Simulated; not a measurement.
# Structure of TeSe

TeSe in the triclinic space group P1; a = 4.129 Å, b = 4.167 Å, c = 11.092 Å, α = 89.2°, β = 89.7° and γ = 60.6°. Cell and atoms were relaxed with PBEsol.

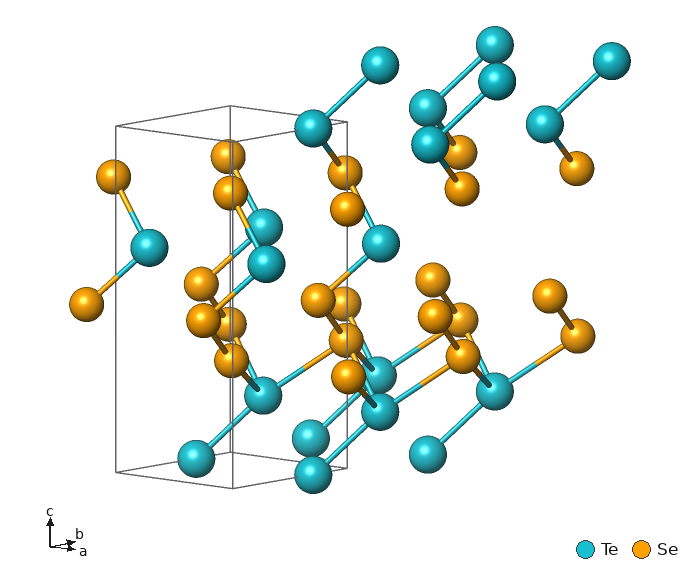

The frame is the conventional cell. Atoms beyond the cell are drawn where they complete the neighbours of those inside.

Of the 3 Te atoms in the cell, 1 has one Te and one Se neighbours, one at 2.71 Å and one at 2.89 Å. 1 has three Se and one Te neighbours, two at 2.69–2.89 Å and two at 3.19–3.26 Å. The other 1 has two Se neighbours, 2.66–2.68 Å away. The bonds link all atoms into one three-dimensional net.

The conventional cell holds 3 formula units in 166.3 Å³, which makes a density of 6.19 g/cm³. Whether TeSe takes this structure at room conditions isn't tested here.

Cost of the run (cell relaxation, PBEsol, TeSe, 6 atoms, k-mesh 7×7×3, cutoff 420 eV): 2.5 min of wall time on 4 threads of Arm Neoverse V2, shared host.
